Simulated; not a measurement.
# SrLaAlO₄: infrared lines

SrLaAlO₄, tetragonal, space group I4mm (No. 107), with a = 3.715 Å and c = 12.312 Å. Zone-centre modes computed with LDA by linear response, at the computed lattice constants. Each line is drawn with a width of 8 cm⁻¹, chosen for the plot; the lines are those of transverse modes, and the longitudinal ones of polar modes lie higher.

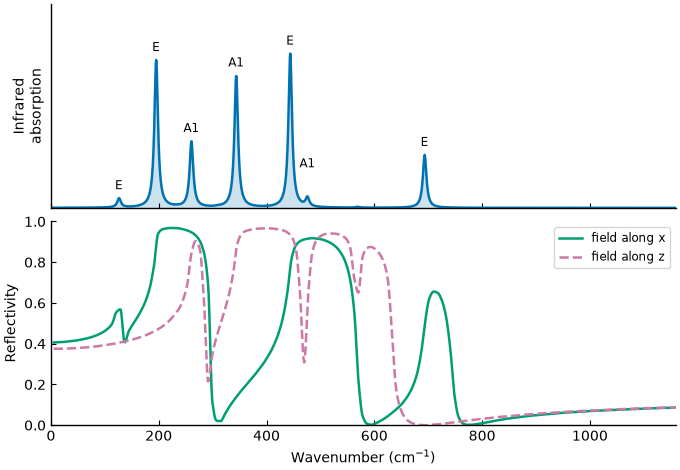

Of the 21 modes at the zone centre three are acoustic. The other 18 lie at 12 frequencies. The strongest infrared line is the E one at 444.0 cm⁻¹. With the field along x more than 80 % of the light is reflected from about 190 to 285 cm⁻¹ and from about 445 to 545 cm⁻¹: reststrahlen bands. The reflectivity treats each mode as an oscillator whose damping is assumed to be 2 % of its frequency.

```
frequency (cm⁻¹)  modes  symmetry  infrared (strongest = 100)
           126.4      2         E                         5.9
           195.3      2         E                          96
           232.5      1        A1                         0.2
           260.7      1        A1                          43
           295.1      2         E                           0
           310.1      2         E                         0.3
           343.8      1        A1                          86
           354.9      1        B1                           0
           444.0      2         E                         100
           475.9      1        A1                         5.8
           569.0      1        A1                         0.5
           693.4      2         E                          34
```

The structure is taken as given: this run doesn't tell whether it is the form that the compound takes at room conditions.

Measured cost: 8.5 min on 4 threads of Arm Neoverse V2, shared host (DFPT phonons, LDA, SrLaAlO4, 7 atoms, k-mesh 8×8×8, cutoff 420 eV).
